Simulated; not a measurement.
**Formation energy and levels of the self-interstitial O_i (4-fold void) in LiTaO3 (R3c)**

Charge states of O_i (4-fold void) in LiTaO3 (R3c), set against the band edges. Model: a cell of 80 host atoms with 1 O put in.

Program: an electronic-structure code. Level of theory: place-levels on PBEsol runs: charge-transition levels and formation energies with image-charge correction and potential alignment at the atomic sites. Results are calculated unless marked as measured.

### 1. Set-up

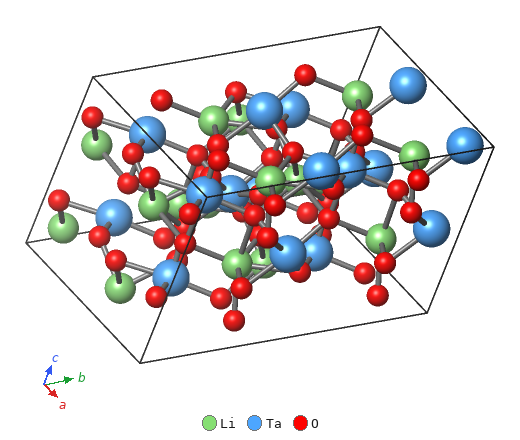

The starting structure, seen slightly off an axis (lithium green, tantalum blue, oxygen red).

The cell holds 81 atoms: 16 Li, 16 Ta and 49 O. Its edges and angles: a = 10.934 Å, b = 10.934 Å, c = 10.934 Å, α = 56.1°, β = 56.1°, γ = 56.1°. It derives from LiTaO3 (space group R3c). Nearest the centre at fractional (0.372, 0.286, 0.319): O81 at 0.00 Å, Li2 at 1.86 Å, O10 at 1.87 Å, O5 at 1.87 Å, O48 at 1.89 Å, Ta4 at 2.14 Å, O9 at 2.39 Å, O27 at 2.45 Å.

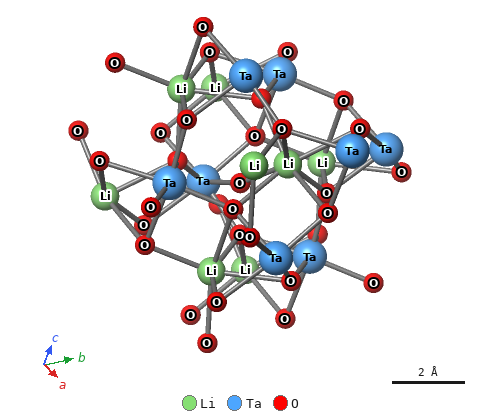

The atoms within 5 Å of the centre.

The host's dielectric constants go in as inputs: (5.06, 5.06, 5.17) for the electrons alone, (42.66, 42.66, 37.55) with the ions, from a response run on this crystal (DFPT, PBEsol) at that run's own cell.

The cell's shortest repeat is 10.3 Å.

### 2. What was run first

A transition level is the Fermi level at which two charge states cost the same, so each charge needs its own total energy, at its own relaxed structure.

Each atom starts 0.05 Å or so off its site in a random direction. Forces are taken at one point at (¼, ¼, ¼). The cell holds 2 electrons more than the neutral one, with a uniform background that keeps it neutral on the whole.

The sampling was tested on the host first: at the k-points planned (1x1x1 shifted 0.25 0.25 0.25) its energy lies 0.002 eV an atom from the dense-mesh value, under the bound of 0.02 eV set for this test; that bounds the host's error, not the defect's.

One of the inputs; charge, spin and start change from state to state.

Input file qm2.relax/input.yaml:

```yaml
crystal:
  lattice:
    - [5.13920616, 2.96712202, 9.18299694]
    - [-5.13920616, 2.96712202, 9.18299694]
    - [0.0, -5.93424415, 9.18299691]
  atoms:
    - { symbol: Li, position: [0.14120164, 0.14120164, 0.14120164] }
    - { symbol: Li, position: [0.39120164, 0.39120164, 0.39120164] }
[... 1 atom line left out ...]
    - { symbol: Ta, position: [0.24959563, 0.24959563, 0.24959563] }
    - { symbol: O, position: [0.43227095, 0.30853345, 0.11249782] }
[... 1 atom line left out ...]
    - { symbol: O, position: [0.36249782, 0.05853345, 0.18227095] }
[... 1 atom line left out ...]
    - { symbol: O, position: [0.11249782, 0.43227095, 0.30853345] }
    - { symbol: O, position: [0.30853345, 0.11249782, 0.43227095] }
    - { symbol: Li, position: [0.14120164, 0.14120164, 0.64120164] }
[... 1 atom line left out ...]
    - { symbol: Ta, position: [0.49959563, 0.49959563, 0.99959563] }
[... 2 atom lines left out ...]
    - { symbol: O, position: [0.18227095, 0.36249782, 0.55853345] }
    - { symbol: O, position: [0.36249782, 0.05853345, 0.68227095] }
[... 3 atom lines left out ...]
    - { symbol: Li, position: [0.14120164, 0.64120164, 0.14120164] }
[... 1 atom line left out ...]
    - { symbol: Ta, position: [0.49959563, 0.99959563, 0.49959563] }
[... 3 atom lines left out ...]
    - { symbol: O, position: [0.36249782, 0.55853345, 0.18227095] }
[... 13 atom lines left out ...]
    - { symbol: Li, position: [0.64120164, 0.14120164, 0.14120164] }
[... 1 atom line left out ...]
    - { symbol: Ta, position: [0.99959563, 0.49959563, 0.49959563] }
    - { symbol: Ta, position: [0.74959563, 0.24959563, 0.24959563] }
[... 1 atom line left out ...]
    - { symbol: O, position: [0.68227095, 0.36249782, 0.05853345] }
[... 1 atom line left out ...]
    - { symbol: O, position: [0.55853345, 0.18227095, 0.36249782] }
[... 20 atom lines left out ...]
    - { symbol: O, position: [0.61249782, 0.93227095, 0.30853345] }
[... 11 atom lines left out ...]
    - { symbol: O, position: [0.37181, 0.285581, 0.319469] }
  host:
    repeats: [2, 2, 2]
    atoms:
      - { symbol: Li, position: [0.28240328, 0.28240328, 0.28240328] }
      - { symbol: Li, position: [0.78240328, 0.78240328, 0.78240328] }
      # ... 8 more atoms of the perfect host
total_charge: -2
basis:
  ecutwfc: 420
  xc_grid: 2
hamiltonian:
  xc: pbesol
kpoints:
  mp_grid: { grid: [1, 1, 1], shift: [0.25, 0.25, 0.25] }
scf:
  occupations: { method: fixed }
  max_iter: 60
output:
  forces: true
  charged_corrections:
    epsilon: [5.06, 5.06, 5.17]
    static_epsilon: [42.66, 42.66, 37.55]
    defect_position: [0.37181, 0.285581, 0.319469]
relax:
  f_tol: 0.02
  max_steps: 80
  random_displacement: { amplitude: 0.05, seed: 9946 }
checkpoint:
  write: "../qm2.relax.run"
  compress: false
  write_wavefunctions: true
  write_every: 100000
```

Launch:

```console
$ dft run input.yaml --threads 4 --pin off --max-ram 14131MiB --backend cpu --events-out ev --progress --plain --runs-dir out
```

Defect states can disperse in a cell of this size, so the energy is taken again at a 2×2×2 shifted mesh, on the relaxed structure.

The run of this state that the levels use, under PBEsol:

Input file qm2.point/input.yaml:

```yaml
crystal:
  checkpoint: "../qm2.relax.run"
  host: checkpoint
total_charge: -2
basis:
  ecutwfc: 420
  xc_grid: 2
hamiltonian:
  xc: pbesol
kpoints:
  mp_grid: { grid: [2, 2, 2], shift: [0.5, 0.5, 0.5] }
scf:
  occupations: { method: fermi_dirac, width: 0.01 }
  max_iter: 60
output:
  forces: true
  eigenvalues: true
  charged_corrections:
    epsilon: [5.06, 5.06, 5.17]
    static_epsilon: [42.66, 42.66, 37.55]
    defect_position: [0.37181, 0.285581, 0.319469]
  eigenstates: { localisation: true }
  populations: true
checkpoint:
  read: "../qm2.relax.run"
  write: "../qm2.point.run"
  compress: false
  write_wavefunctions: false
  write_every: 100000
```

Relaxations under PBEsol at one point at (¼, ¼, ¼); times on 4 threads of Arm Neoverse V1, shared host:

```
charge  moment (μB)  occupations    outcome  steps  largest displacement against the far atoms (Å)     time
    −2            0        fixed  converged     21                                            0.75  5.5 min
    −2            2        fixed  converged     14                                            0.59  8.4 min
    −1            1        fixed  converged     14                                            0.59  8.3 min
     0            0        fixed  converged     20                                            1.15  5.2 min
     0            2        fixed  converged      9                                            0.44  5.2 min
    +1            1        fixed  converged     33                                            1.50   20 min
```

Single points under PBEsol at a 2×2×2 shifted mesh; times on 4 threads of Arm Neoverse V1, shared host:

```
charge  moment (μB)  occupations    outcome     time
    −2            0  fermi-dirac  converged  1.8 min
    −2            2  fermi-dirac  converged  5.9 min
    −1            1  fermi-dirac  converged    4 min
     0            0  fermi-dirac  converged    2 min
     0            2  fermi-dirac  converged  4.2 min
    +1            1  fermi-dirac  converged  3.8 min
```

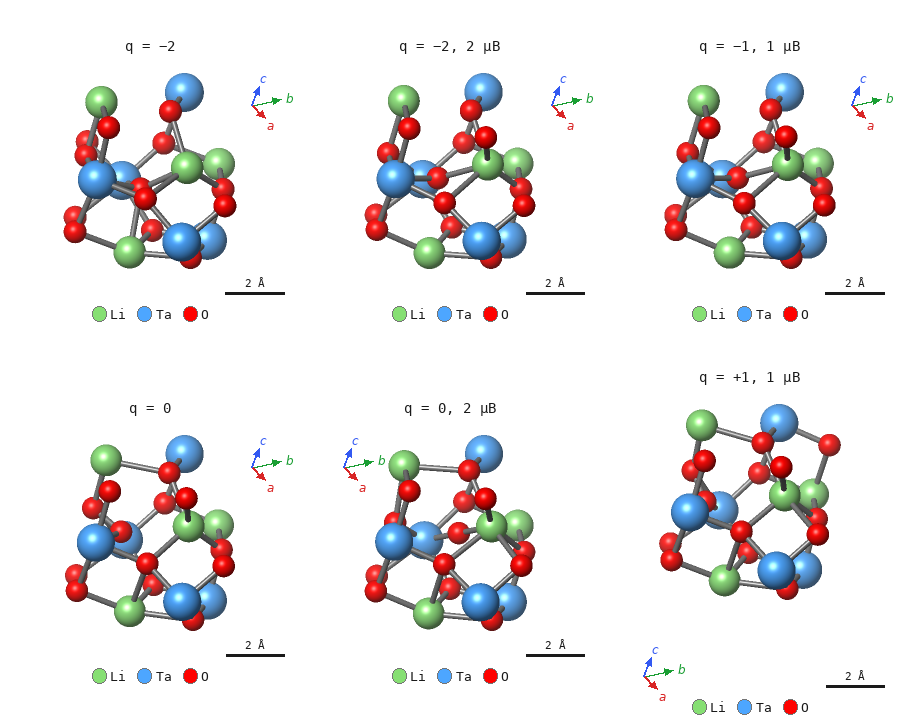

The structures near the centre after relaxation with PBEsol, by charge.

Distances (Å) from O81 to the nearest atoms after relaxation with PBEsol:

```csv
charge,moment (μB),1.,2.,3.,4.,5.,6.
−2,0,Li 1.94,Ta 1.99,Ta 2.00,Li 2.19,O 2.25,O 2.25
−2,2,O 1.99,Ta 2.01,Li 2.02,Ta 2.03,O 2.21,O 2.40
−1,1,O 1.99,Li 2.02,Ta 2.02,Ta 2.03,O 2.21,O 2.40
0,0,O 1.46,Ta 2.04,Ta 2.09,O 2.31,Li 2.54,O 2.57
0,2,Li 1.90,Ta 2.00,O 2.24,O 2.25,O 2.25,O 2.37
+1,1,O 1.33,Ta 2.12,Ta 2.15,O 2.46,O 2.53,Li 2.61
```

### 3. place-levels, PBEsol

A charged cell interacts with its images and the background, and its potential has another zero than the host's. place-levels removes the first by a point-charge model, screened by the static dielectric constant since the ions have relaxed around the charge, and the second by comparing potentials at atoms far from the defect.

The host is a run of the defect-free crystal in the same cutoffs, grids and k-points, so that basis and sampling errors cancel in part in the differences. Its band edges come from a run of the primitive cell that searches the zone for them. Chemical potentials are energies per atom of O (O2 molecule), run with the same functional and cutoff.

Input file levels.point.yaml:

```yaml
host:
  run: host.point.run
  levels_from: { run: edges.point.run }
states: [qm2.point.run, qm2_M2.point.run, qm1_M1.point.run, q0.point.run, q0_M2.point.run, qp1_M1.point.run]
geometry_from:
  qm2.point.run: qm2.relax.run
  qm2_M2.point.run: qm2_M2.relax.run
  qm1_M1.point.run: qm1_M1.relax.run
  q0.point.run: q0.relax.run
  q0_M2.point.run: q0_M2.relax.run
  qp1_M1.point.run: qp1_M1.relax.run
  host.point.run: host.relax.run
chemical_potentials:
  O:
    energy: -558.282649
    dataset: "<sha256 of the dataset>"
epsilon: [5.06, 5.06, 5.17]
static_epsilon: [42.66, 42.66, 37.55]
vertical:
  - { from: qm2.point.run, to: qm2.point_neutral.run }
  - { from: qm2_M2.point.run, to: qm2_M2.point_neutral.run }
  - { from: qm1_M1.point.run, to: qm1_M1.point_neutral.run }
  - { from: qp1_M1.point.run, to: qp1_M1.point_neutral.run }
```

Launch:

```console
$ dft place-levels levels.point.yaml -- --threads 4 --pin off --max-ram 14131MiB
```

Numbers of over 12 decimals in the logs are rounded to 6 here.

The log of the run:

```text
[... repeated set-up lines and file paths are left out, and long positions are rounded to six places ...]
(+1/0) 0.653 eV above the valence edge, 3.199 eV under the conduction edge
(0/-1) 2.194 eV above the valence edge, 1.659 eV under the conduction edge; not on the lower envelope
(-1/-2) 1.417 eV above the valence edge, 2.435 eV under the conduction edge; not on the lower envelope
(0/-2) 1.805 eV above the valence edge, 2.047 eV under the conduction edge: charges between them are lowest nowhere
formation energy of charge +1: +0.945 eV with the Fermi level at the valence edge
formation energy of charge 0: +1.598 eV with the Fermi level at the valence edge
formation energy of charge -1: +3.791 eV with the Fermi level at the valence edge
formation energy of charge -2: +5.209 eV with the Fermi level at the valence edge
vertical -2 to 0: no energy, since no alignment is typed
  the change from vertical[0].from (qm2.point.run) to vertical[0].to (qm2.point_neutral.run): by its potential at epsilon [5.06, 5.06, 5.17] it stands at 0.438 0.161 0.425, with an rms radius of about 3.7 Å (2.3 2.1 2.0 Å across the planes of the cell's [...]
vertical -2 to 0: no energy, since no alignment is typed
  the change from vertical[1].from (qm2_M2.point.run) to vertical[1].to (qm2_M2.point_neutral.run): by its spins about the atoms it stands at 0.341 0.150 0.414, with an rms radius of about 3.3 Å (1.9 1.9 1.8 Å across the planes of the cell's vectors); [...]
vertical -1 to 0: no energy, since no alignment is typed
  the change from vertical[2].from (qm1_M1.point.run) to vertical[2].to (qm1_M1.point_neutral.run): by its spins about the atoms it stands at 0.339 0.149 0.413, with an rms radius of about 1.9 Å (1.1 1.2 1.0 Å across the planes of the cell's vectors); [...]
vertical +1 to 0: no energy, since no alignment is typed
  the change from vertical[3].from (qp1_M1.point.run) to vertical[3].to (qp1_M1.point_neutral.run): by its potential at epsilon [5.06, 5.06, 5.17] it stands at 0.259 0.139 0.430, with an rms radius of about 1.4 Å (1.0 0.7 0.6 Å across the planes of the cell's [...]
  edges by pbesol of host.levels_from (edges.point.run), its mesh sampled to repeats of 35.97 Å (the valence edge +0.008 eV and the conduction edge -0.152 eV from those of the host's own run), gap 3.852 eV; the host is sampled to repeats of 20.56 Å
  the defect's cells are sampled to repeats of 20.56 Å, like sampling
  charge +1: -187735.6839 eV with its correction of +0.152 eV, at epsilon [42.66, 42.66, 37.55], aligned at sites: +0.0983 eV, mean over 28 atomic sites at or beyond 5.14 Å from the defect at [0.3718, 0.2856, 0.3195], with +0.000000 for the charge's moments [...]
  charge 0: +0.000 eV for its dipole among its images, +0.000 omitted
  charge -1: -187717.5361 eV with its correction of -0.091 eV, at epsilon [42.66, 42.66, 37.55], aligned at sites: +0.1445 eV, mean over 28 atomic sites at or beyond 5.14 Å from the defect at [0.3718, 0.2856, 0.3195], with +0.000000 for the charge's moments [...]
  charge -2: -187708.4681 eV with its correction of -0.111 eV, at epsilon [42.66, 42.66, 37.55], aligned at sites: +0.1628 eV, mean over 28 atomic sites at or beyond 5.14 Å from the defect at [0.3718, 0.2856, 0.3195], with +0.000000 for the charge's moments [...]
  charge 0: states[4] (q0_M2.point.run) stands 1.598 eV higher, with a moment of 2.00 μB against 0.00
  charge -2: states[1] (qm2_M2.point.run) stands 2.509 eV higher, with a moment of 2.00 μB against 0.00
  states[1] (qm2_M2.point.run): levels filled in part (TS 0.005 eV): its energy is of no whole electron's
  of states[5] (qp1_M1.point.run): its displacements don't fall off away from the defect: farther atoms stand 0.06 Å off the host's places. [...]
  of states[3] (q0.point.run): its displacements don't fall off away from the defect: farther atoms stand 0.032 Å off the host's places. [...]
  of states[2] (qm1_M1.point.run): its alignment with the host at atomic sites is doubtful: the mean over the far sites moves by -0.0934 eV from their farther parts to their nearer, more than 0.05 eV. [...]
  of states[0] (qm2.point.run): it parts from the run at its places by a charge that spreads by about 2.3 Å along one vector (1.5 Å or more is wide), by its potential at epsilon [5.06, 5.06, 5.17], taken for that of held ions (one typed too small widens it), [...]
  of states[4] (q0_M2.point.run): its sublattices stand up to 0.0223 Å off the host's, which by the two runs' forces adds about +0.01 eV to its energy against the host's, and moves the band edges: relax the crystal first, and build the cells on it; [...]
  of states[1] (qm2_M2.point.run): it parts from the run at its places by a charge that spreads by about 1.9 Å along one vector (1.5 Å or more is wide), by the spins about the atoms, where the cell does not tell a trapped carrier from a band state. [...]
  of vertical[0].from (qm2.point.run): its displacements don't fall off away from the defect: farther atoms stand 0.067 Å off the host's places. [...]
  vertical[0].to (qm2.point_neutral.run): levels filled in part (TS 0.013 eV): its energy is of no whole electron's
  of vertical[0].to (qm2.point_neutral.run): its displacements don't fall off away from the defect: farther atoms stand 0.067 Å off the host's places. [...]
  vertical[1].from (qm2_M2.point.run): levels filled in part (TS 0.005 eV): its energy is of no whole electron's
  of vertical[1].from (qm2_M2.point.run): its displacements don't fall off away from the defect: farther atoms stand 0.044 Å off the host's places. [...]
  of vertical[1].to (qm2_M2.point_neutral.run): its displacements don't fall off away from the defect: farther atoms stand 0.044 Å off the host's places. [...]
  of vertical[2].from (qm1_M1.point.run): its displacements don't fall off away from the defect: farther atoms stand 0.04 Å off the host's places. [...]
  of vertical[2].to (qm1_M1.point_neutral.run): its displacements don't fall off away from the defect: farther atoms stand 0.04 Å off the host's places. [...]
  of vertical[3].from (qp1_M1.point.run): its displacements don't fall off away from the defect: farther atoms stand 0.06 Å off the host's places. [...]
  of vertical[3].to (qp1_M1.point_neutral.run): its displacements don't fall off away from the defect: farther atoms stand 0.06 Å off the host's places. [...]
```

Elapsed: 0.81 s, on 4 threads of Arm Neoverse V1, shared host.

[end of part 1 of 2]

[Logs are printed without paths, hosts, clocks, repeated set-up lines and the standing remarks that a program may print on its own settings, such as how far it seeks lower states.]

[Hosts, paths, dates, database ids (printed as entryN), source tags and the programs' standing remarks are cut or masked in the printed files.]

[Where a table of states has a column of steps, it counts the stored structures, which are thinned; the runs took as many ionic steps or more.]

[A defect's name tells the site on which it was built; relaxed atoms can leave that site.]

[For some hosts the program warned that the k-mesh of the response run may be too coarse for force constants and the static dielectric constant; such warnings are not shown here.]
